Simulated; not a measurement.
# Relaxation around Hf on the Li site in LiF

Hf on the Li site in LiF, a crystal with space group Fm3̄m: charge state +2, in a supercell of 54 atoms whose total spin moment was set to 1 μB. The atoms were relaxed with PBEsol.

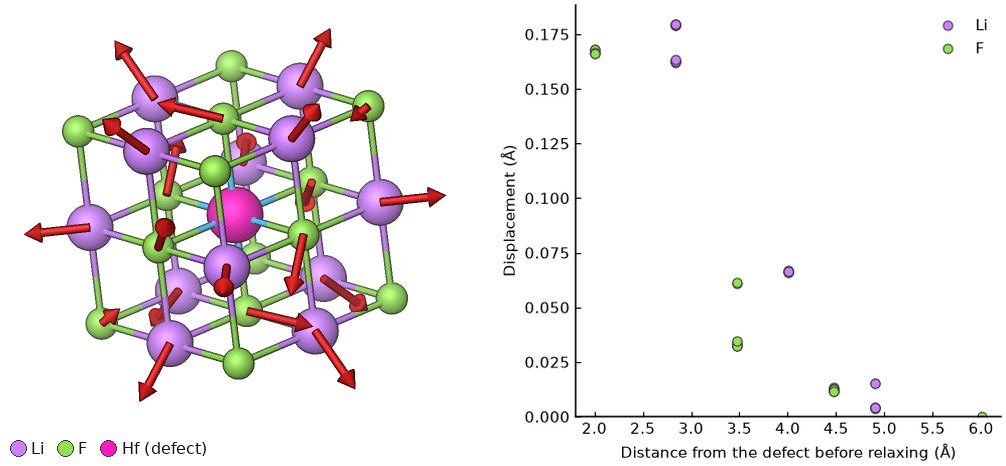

Left: the surroundings of the defect before relaxing, with arrows 8 times as long as the displacements. Right: how far each other atom moves.

The nearest neighbours of the Hf atom are six F. Their distance from it grows from 2.00 to 2.06 Å on average. Most of their motion is sideways. The largest displacement of another atom is 0.18 Å; beyond 4.2 Å, half the shortest distance between a defect and its periodic image, no atom moves by more than 0.02 Å.

Cost of the run (relaxation of atoms, PBEsol, spin-polarised, Li26HfF27, 54 atoms, charge +2, k-mesh 1×1×1, cutoff 420 eV): 96 s of wall time on 4 threads of Arm Neoverse V1, shared host.
